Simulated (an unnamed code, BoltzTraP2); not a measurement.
# AlN: deformation potentials from strained cells

Aim: how do the band edges of AlN move and split under small strains? The cell was relaxed beforehand at this level; its volume lies 2.3 % under that of the starting entry.

Program: the unnamed code. Level of theory: DFT LDA, scalar-relativistic, plane waves, PAW. Results are calculated unless marked as measured.

The database entry behind the starting cell differs from later determinations by our own check (inner coordinate u about 0.002 short), so it need not match the best structure at ambient conditions.

## (1) The structure

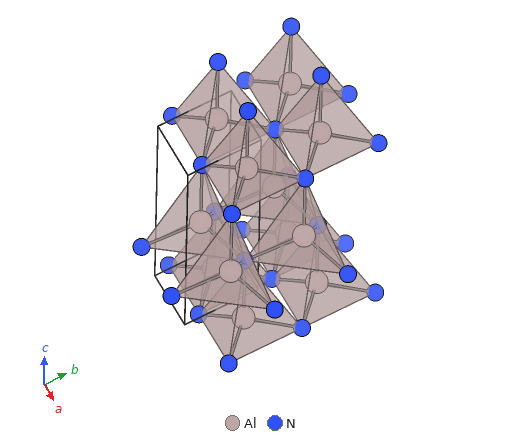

The starting structure, seen slightly off an axis (aluminium light grey, nitrogen blue). 2×2×1 cells are drawn. Some periodic images of atoms are drawn too.

Structure file:

```
Al N
1.0
     3.08876    0.00000    0.00000
    -1.54438    2.67494    0.00000
     0.00000    0.00000    4.94331
Al N
2 2
Direct
  0.33333 0.66667 0.99901
  0.66667 0.33333 0.49901
  0.33333 0.66667 0.38099
  0.66667 0.33333 0.88099
```

## (2) Tighter thresholds

The runs that follow take small differences, which need a base closer to rest than an ordinary relaxation gives.

Input file input.yaml:

```yaml
crystal:
  lattice:
    - [3.08875658, 0.0, 0.0]
    - [-1.54437829, 2.6749416644, 0.0]
    - [0.0, 0.0, 4.9433142928]
  atoms:
    - { symbol: Al, position: [0.3333333333, 0.6666666667, -0.0009915985] }
    - { symbol: Al, position: [0.6666666667, 0.3333333333, 0.4990084015] }
    - { symbol: "N", position: [0.3333333333, 0.6666666667, 0.3809915985] }
    - { symbol: "N", position: [0.6666666667, 0.3333333333, 0.8809915985] }
kpoints:
  mp_grid: { grid: [9, 9, 6] }
hamiltonian:
  xc: lda
scf:
  occupations: { method: fixed }
output:
  forces: true
  stress: true
  eigenvalues: true
relax:
  adjacent_minimum: "off"
  f_tol: 0.001
  max_steps: 60
  cell: { stress_tol: 0.01 }
```

Command:

```
$ dft run input.yaml --threads 2 --pin off --max-ram 5120MiB --backend cpu --events-out ev --progress --plain --runs-dir out
```

Numbers of over 12 decimals in the logs are rounded to 6 here.

The program printed:

```text
Engine: dft, aarch64-unknown-linux-gnu
Pseudopotentials: kind: paw
Pseudopotential: Al, paw, valence charge 3, recommended cutoff 420 eV (normal), Al.paw
Pseudopotential: N, paw, valence charge 5, recommended cutoff 420 eV (normal), N.paw
Functional definition: SPW92
  exchange = slater_x
  correlation = pw_c
Crystal: 4 atoms, lattice volume = 40.843 Å³
Basis set: ecut = 420 eV, 785 PW (Γ)
[...]
cell:  # Å, volume = 40.8429 Å³
    - [3.088757, 0.0, 0.0]
    - [-1.544378, 2.674942, 0.0]
    - [0.0, 0.0, 4.9433142928]
  atoms:
    - { symbol: Al, position: [0.333333, 0.666667, -0.000991599] }
    - { symbol: Al, position: [0.666667, 0.333333, 0.499008] }
    - { symbol: N, position: [0.333333, 0.666667, 0.380992] }
    - { symbol: N, position: [0.666667, 0.333333, 0.880992] }
[key lines of the parts left out:]
SCF converged after 4 iterations
Free energy (F): -1779.714169 eV
Fermi energy:    7.101841 eV
P = ⅓ Tr σ = -0.0053 GPa (-0.053 kbar)
```

The job ended after 2.6 s (2 threads of Arm Neoverse V2, shared host; peak memory 0.3 GiB).

Little changed from the start: no atom moved by 0.005 Å and no cell edge by 0.1 %.

Numbers from this step:

```yaml
free_energy: -1779.7142 eV
pressure: -0.005271 GPa
energy_per_atom: -444.9285 eV
volume_per_atom: 10.21 Å³
vbm_k: 0, 0, 0
cbm_k: 0, 0, 0
gap_on_the_ground_state_mesh: 4.416 eV
direct_gap_on_the_ground_state_mesh: 4.416 eV
```

## (3) Effective masses

Central differences along 13 directions give the curvature at each extremum. Two step lengths are used, which the caption names.

input.yaml, the sections that differ from step 2:

```yaml
scf:
  occupations: { method: gaussian, width: 0.01 }
  n_extra_bands: 10
output:
  eigenvalues: true
  eigenstates:
    kpoints:
      - [0.0, 0.0, 0.0]
      - [0.003932727, -0.001966364, 0.0]
      - [0.0, 0.003405842, 0.0]
      - [0.0, 0.0, 0.006294023]
      - [0.002780858, 0.001017865, 0.0]
      - [0.002780858, -0.003798723, 0.0]
      - [0.002780858, -0.001390429, 0.004450547]
      - [0.002780858, -0.001390429, -0.004450547]
      [... 204 more points cut here ...]
checkpoint:
  read: start.run
  write: ck
  compress: false
  write_wavefunctions: false
  write_every: 100000
# crystal, kpoints, hamiltonian: as in step 2
# relax: removed
```

The program printed:

```text
[...]
Crystal: 4 atoms, lattice volume = 40.843 Å³
Basis set: ecut = 420 eV, 785 PW (Γ)
Bands: 18, of which v1, the nominal top of the filled ones, is band 8 counted from 1 (7 counted from 0)
Symmetry: 12 space group operations
[...]
k-points: 48 of 486 (time reversal used)
[...]
--- Band table (eV; the first three rows and the last of 48) ---
  k-point 0: bands = [... 4 lower, 6.2152, 6.8738, 6.8738, 7.1018, 11.5183, 13.8382, 17.7582, 18.2127, ... 6 higher]
  k-point 1: bands = [... 4 lower, 6.2569, 6.5043, 6.8270, 6.8270, 11.9953, 13.9125, 17.5789, 18.1808, ... 6 higher]
  k-point 2: bands = [... 4 lower, 6.3718, 6.3718, 6.7013, 6.7013, 12.9247, 13.9978, 17.2848, 18.2327, ... 6 higher]
  k-point 47: bands = [... 4 lower, 3.1179, 3.1179, 6.2950, 6.2950, 14.4627, 14.4627, 14.9356, 14.9356, ... 6 higher]
[key lines of the parts left out:]
SCF converged after 6 iterations
Free energy (F): -1779.714169 eV
Fermi energy:    9.310080 eV
```

It took 6.2 s on 2 threads; peak memory 0.3 GiB; 12 s of CPU time.

Numbers from this step:

- gap: 4.417 eV
- least direct gap at the extrema: 4.417 eV

Principal masses from central differences at 0.008 and 0.03 1/Å; none where several bands meet, where no mass tensor could be fitted or where the gap at the point is too small for a parabola. Band extrema:

```tsv
band	point	k1	k2	k3	valleys in the zone	degeneracy	E - E_VBM (eV)	direct gap there (eV)	m1 (m_e)	m2 (m_e)	m3 (m_e)	DOS mass of one valley (m_e)	conductivity mass (m_e)	non-parabolicity (1/eV)
conduction	Γ	0	0	0	1	1	4.417	4.417	0.309	0.32	0.32	0.316	0.316	-
conduction	(0,-0.5,0.33)	0	-0.5	0.3336	6	1	4.916	6.021	0.405	0.451	0.816	0.53	0.507	-
conduction	K	0.3333	0.3333	0	2	1	4.924	7.366	0.388	0.63	0.63	0.536	0.522	-
valence	Γ	0	0	0	1	1	0	4.417	0.255	4.59	4.59	1.75	0.687	-
```

The refined gap is 4.417 eV, within a few meV of the value on the ground-state mesh.

## (4) Strained cell: uniform, +0.5 %

Uniform scaling of the cell gives the volume potentials and the stiffness against it.

The cell differs from the one that the last finished run ended in (a 3.089 → 3.104 Å, b 3.089 → 3.104 Å, c 4.943 → 4.968 Å).

Input file input.yaml:

```yaml
crystal:
  lattice:
    - [3.1042003629, 0.0, 0.0]
    - [-1.5521001815, 2.6883163727, 0.0]
    - [0.0, 0.0, 4.9680308643]
  atoms:
    - { symbol: Al, position: [0.3333333333, 0.6666666667, -0.0009915985] }
    - { symbol: Al, position: [0.6666666667, 0.3333333333, 0.4990084015] }
    - { symbol: "N", position: [0.3333333333, 0.6666666667, 0.3809915985] }
    - { symbol: "N", position: [0.6666666667, 0.3333333333, 0.8809915985] }
kpoints:
  mp_grid: { grid: [9, 9, 4] }
hamiltonian:
  xc: lda
scf:
  occupations: { method: gaussian, width: 0.01 }
  n_extra_bands: 7
output:
  forces: true
  stress: true
  eigenvalues: true
  eigenstates:
    kpoints:
      - [0.0, 0.0, 0.0]
      - [0.5, 0.5, -0.333581092]
      - [0.0, 0.5, -0.333581092]
      - [0.5, 0.0, -0.333581092]
      - [0.333333333, 0.333333333, 0.0]
      - [0.0, 0.0, 0.0]
  write_potential: true
  volumetric_format: npy
relax:
  adjacent_minimum: "off"
  f_tol: 0.002
  max_steps: 30
```

The program printed:

```text
[...]
--- Relaxed structure (3 steps of the walk, 3 accepted, 0 SCFs on fresh bases) ---
  F+E_penalty+E_count = -1779.70820478 eV   max|allowed force component| = 8.883e-6 eV/Å
  atoms:
    - { symbol: Al, position: [0.333333, 0.666667, -0.000940149] }
    - { symbol: Al, position: [0.666667, 0.333333, 0.499060] }
    - { symbol: N, position: [0.333333, 0.666667, 0.380940] }
    - { symbol: N, position: [0.666667, 0.333333, 0.880940] }
[key lines of the parts left out:]
SCF converged after 7 iterations
Free energy (F): -1779.708205 eV
Fermi energy:    9.081803 eV
P = ⅓ Tr σ = -3.0689 GPa (-30.689 kbar)
```

It took 3.5 s on 2 threads; peak memory 0.3 GiB.

Hardly anything moved in the relaxation; the energy changed by under 0.2 meV an atom.

A gap read on the k-mesh alone can miss the band edges.

From the run's Fermi level; bands 1 to 8 are filled. Levels at the listed points:

```tsv
k1	k2	k3	band 6 (eV)	band 7 (eV)	band 8 (eV)	band 9 (eV)	band 10 (eV)	band 11 (eV)
0	0	0	-2.365	-2.365	-2.142	2.142	4.464	8.393
0.5	0.5	-0.3336	-3.961	-3.264	-3.236	2.731	3.588	6.793
0	0.5	-0.3336	-3.961	-3.264	-3.236	2.731	3.588	6.793
0.5	0	-0.3336	-3.961	-3.264	-3.236	2.731	3.588	6.793
0.3333	0.3333	0	-4.637	-4.56	-4.56	2.777	6.101	7.431
0	0	0	-2.365	-2.365	-2.142	2.142	4.464	8.393
```

The pressure is -3.07 GPa.

## (5) Strained cell: uniform, -0.5 %

The same strain reversed: the difference of the two runs gives the linear term.

The cell differs from the one that the last finished run ended in (a 3.104 → 3.073 Å, b 3.104 → 3.073 Å, c 4.968 → 4.919 Å).

input.yaml, as its differences from that of step 4:

```diff
@@ -2,5 +2,5 @@
   lattice:
-    - [3.1042003629, 0.0, 0.0]
-    - [-1.5521001815, 2.6883163727, 0.0]
-    - [0.0, 0.0, 4.9680308643]
+    - [3.0733127971, 0.0, 0.0]
+    - [-1.5366563986, 2.6615669561, 0.0]
+    - [0.0, 0.0, 4.9185977213]
   atoms:
```

The program printed:

```text
[...]
Crystal: 4 atoms, lattice volume = 40.233 Å³
Basis set: ecut = 420 eV, 785 PW (Γ)
Bands: 15, of which v1, the nominal top of the filled ones, is band 8 counted from 1 (7 counted from 0)
Symmetry: 12 space group operations
[...]
k-points: 36 of 324 (time reversal used)
[...]
--- Relaxed structure (3 steps of the walk, 3 accepted, 0 SCFs on fresh bases) ---
  F+E_penalty+E_count = -1779.70801275 eV   max|allowed force component| = 7.681e-6 eV/Å
  atoms:
    - { symbol: Al, position: [0.333333, 0.666667, -0.00103963] }
    - { symbol: Al, position: [0.666667, 0.333333, 0.498960] }
    - { symbol: N, position: [0.333333, 0.666667, 0.381040] }
    - { symbol: N, position: [0.666667, 0.333333, 0.881040] }
[key lines of the parts left out:]
SCF converged after 7 iterations
Free energy (F): -1779.708013 eV
Fermi energy:    9.542088 eV
P = ⅓ Tr σ = 3.2545 GPa (32.545 kbar)
```

Wall time 3.4 s (2 threads); peak memory 0.3 GiB.

No atom moved by 0.005 Å in the relaxation.

From the run's Fermi level; bands 1 to 8 are filled. Levels at the listed points:

```tsv
k1	k2	k3	band 6 (eV)	band 7 (eV)	band 8 (eV)	band 9 (eV)	band 10 (eV)	band 11 (eV)
0	0	0	-2.509	-2.509	-2.275	2.275	4.593	8.504
0.5	0.5	-0.3336	-4.131	-3.418	-3.393	2.683	3.561	6.848
0	0.5	-0.3336	-4.131	-3.418	-3.393	2.683	3.561	6.848
0.5	0	-0.3336	-4.131	-3.418	-3.393	2.683	3.561	6.848
0.3333	0.3333	0	-4.842	-4.741	-4.741	2.654	6.098	7.481
0	0	0	-2.509	-2.509	-2.275	2.275	4.593	8.504
```

The pressure is 3.25 GPa.

## (6) Strained cell: along x, +0.5 %

A stretch along x gives the potentials and stresses for that axis.

The cell differs from the one that the last finished run ended in (a 3.073 → 3.104 Å, b 3.073 → 3.093 Å, c 4.919 → 4.943 Å).

input.yaml, as its differences from that of step 5:

```diff
@@ -2,5 +2,5 @@
   lattice:
-    - [3.0733127971, 0.0, 0.0]
-    - [-1.5366563986, 2.6615669561, 0.0]
-    - [0.0, 0.0, 4.9185977213]
+    - [3.1042003629, 0.0, 0.0]
+    - [-1.5521001815, 2.6749416644, 0.0]
+    - [0.0, 0.0, 4.9433142928]
   atoms:
```

The program printed:

```text
[...]
Crystal: 4 atoms, lattice volume = 41.047 Å³
Basis set: ecut = 420 eV, 785 PW (Γ)
Bands: 15, of which v1, the nominal top of the filled ones, is band 8 counted from 1 (7 counted from 0)
Symmetry: 4 space group operations
[...]
k-points: 75 of 324 (time reversal used)
[...]
--- Relaxed structure (3 steps of the walk, 3 accepted, 0 SCFs on fresh bases) ---
  F+E_penalty+E_count = -1779.71282062 eV   max|allowed force component| = 2.368e-4 eV/Å
  atoms:
    - { symbol: Al, position: [0.333181, 0.666362, -0.00121018] }
    - { symbol: Al, position: [0.666819, 0.333638, 0.498790] }
    - { symbol: N, position: [0.332851, 0.665703, 0.381210] }
    - { symbol: N, position: [0.667149, 0.334297, 0.881210] }
[key lines of the parts left out:]
SCF converged after 6 iterations
Free energy (F): -1779.712821 eV
Fermi energy:    9.242742 eV
P = ⅓ Tr σ = -1.0814 GPa (-10.814 kbar)
```

Run time: 6.3 s. Hardware: 2 threads; peak memory 0.34 GiB; 12 s of CPU time.

Hardly anything moved in the relaxation; the energy changed by under 0.2 meV an atom.

From the run's Fermi level; bands 1 to 8 are filled. Levels at the listed points:

```tsv
k1	k2	k3	band 6 (eV)	band 7 (eV)	band 8 (eV)	band 9 (eV)	band 10 (eV)	band 11 (eV)
0	0	0	-2.443	-2.411	-2.179	2.179	4.474	8.438
0.5	0.5	-0.3336	-4.018	-3.312	-3.288	2.723	3.583	6.81
0	0.5	-0.3336	-4.074	-3.362	-3.282	2.708	3.546	6.807
0.5	0	-0.3336	-4.018	-3.312	-3.288	2.723	3.583	6.81
0.3333	0.3333	0	-4.705	-4.631	-4.622	2.743	6.084	7.432
0	0	0	-2.443	-2.411	-2.179	2.179	4.474	8.438
```

## (7) Strained cell: along x, -0.5 %

The same strain reversed: the difference of the two runs gives the linear term.

The cell differs from the one that the last finished run ended in (a 3.104 → 3.073 Å, b 3.093 → 3.085 Å, γ 120.1 → 119.9°).

input.yaml, as its differences from that of step 6:

```diff
@@ -2,4 +2,4 @@
   lattice:
-    - [3.1042003629, 0.0, 0.0]
-    - [-1.5521001815, 2.6749416644, 0.0]
+    - [3.0733127971, 0.0, 0.0]
+    - [-1.5366563986, 2.6749416644, 0.0]
     - [0.0, 0.0, 4.9433142928]
```

The program printed:

```text
[...]
Crystal: 4 atoms, lattice volume = 40.639 Å³
Basis set: ecut = 420 eV, 785 PW (Γ)
Bands: 15, of which v1, the nominal top of the filled ones, is band 8 counted from 1 (7 counted from 0)
Symmetry: 4 space group operations
[...]
k-points: 75 of 324 (time reversal used)
[...]
--- Relaxed structure (3 steps of the walk, 3 accepted, 0 SCFs on fresh bases) ---
  F+E_penalty+E_count = -1779.71288476 eV   max|allowed force component| = 1.712e-3 eV/Å
  atoms:
    - { symbol: Al, position: [0.333525, 0.667049, -0.000767449] }
    - { symbol: Al, position: [0.666475, 0.332951, 0.499233] }
    - { symbol: N, position: [0.333797, 0.667595, 0.380767] }
    - { symbol: N, position: [0.666203, 0.332405, 0.880767] }
[key lines of the parts left out:]
SCF converged after 6 iterations
Free energy (F): -1779.712885 eV
Fermi energy:    9.377449 eV
P = ⅓ Tr σ = 1.0899 GPa (10.899 kbar)
```

The job ended after 6.4 s (2 threads; peak memory 0.33 GiB).

No atom moved by 0.005 Å in the relaxation.

From the run's Fermi level; bands 1 to 8 are filled. Levels at the listed points:

```tsv
k1	k2	k3	band 6 (eV)	band 7 (eV)	band 8 (eV)	band 9 (eV)	band 10 (eV)	band 11 (eV)
0	0	0	-2.462	-2.427	-2.237	2.237	4.581	8.457
0.5	0.5	-0.3336	-4.074	-3.37	-3.34	2.693	3.566	6.832
0	0.5	-0.3336	-4.016	-3.345	-3.318	2.706	3.603	6.836
0.5	0	-0.3336	-4.074	-3.37	-3.34	2.693	3.566	6.832
0.3333	0.3333	0	-4.772	-4.678	-4.668	2.689	6.115	7.47
0	0	0	-2.462	-2.427	-2.237	2.237	4.581	8.457
```

## (8) Strained cell: along z, +0.5 %

A stretch along z gives the potentials and stresses for that axis.

The cell differs from the one that the last finished run ended in (a 3.073 → 3.089 Å, c 4.943 → 4.968 Å; other edges change by under 0.2 %).

input.yaml, as its differences from that of step 7:

```diff
@@ -2,5 +2,5 @@
   lattice:
-    - [3.0733127971, 0.0, 0.0]
-    - [-1.5366563986, 2.6749416644, 0.0]
-    - [0.0, 0.0, 4.9433142928]
+    - [3.08875658, 0.0, 0.0]
+    - [-1.54437829, 2.6749416644, 0.0]
+    - [0.0, 0.0, 4.9680308643]
   atoms:
```

The program printed:

```text
[...]
Crystal: 4 atoms, lattice volume = 41.047 Å³
Basis set: ecut = 420 eV, 785 PW (Γ)
Bands: 15, of which v1, the nominal top of the filled ones, is band 8 counted from 1 (7 counted from 0)
Symmetry: 12 space group operations
[...]
k-points: 36 of 324 (time reversal used)
[...]
--- Relaxed structure (4 steps of the walk, 4 accepted, 0 SCFs on fresh bases) ---
  F+E_penalty+E_count = -1779.71284183 eV   max|allowed force component| = 5.833e-4 eV/Å
  atoms:
    - { symbol: Al, position: [0.333333, 0.666667, -0.000503362] }
    - { symbol: Al, position: [0.666667, 0.333333, 0.499497] }
    - { symbol: N, position: [0.333333, 0.666667, 0.380503] }
    - { symbol: N, position: [0.666667, 0.333333, 0.880503] }
[key lines of the parts left out:]
SCF converged after 6 iterations
Free energy (F): -1779.712842 eV
Fermi energy:    9.214836 eV
P = ⅓ Tr σ = -0.9876 GPa (-9.876 kbar)
```

It took 4.2 s on 2 threads; peak memory 0.3 GiB.

(Part 1 of 2 ends here.)

[Launcher and loader lines and one remark on files are left out of these logs.]

[Logs are printed without paths, hosts, clocks, repeated set-up lines and the standing remarks that a program may print on its own settings, such as how far it seeks lower states.]

[Hosts, paths, dates, database ids (printed as entryN), source tags and the programs' standing remarks are cut or masked in the printed files.]
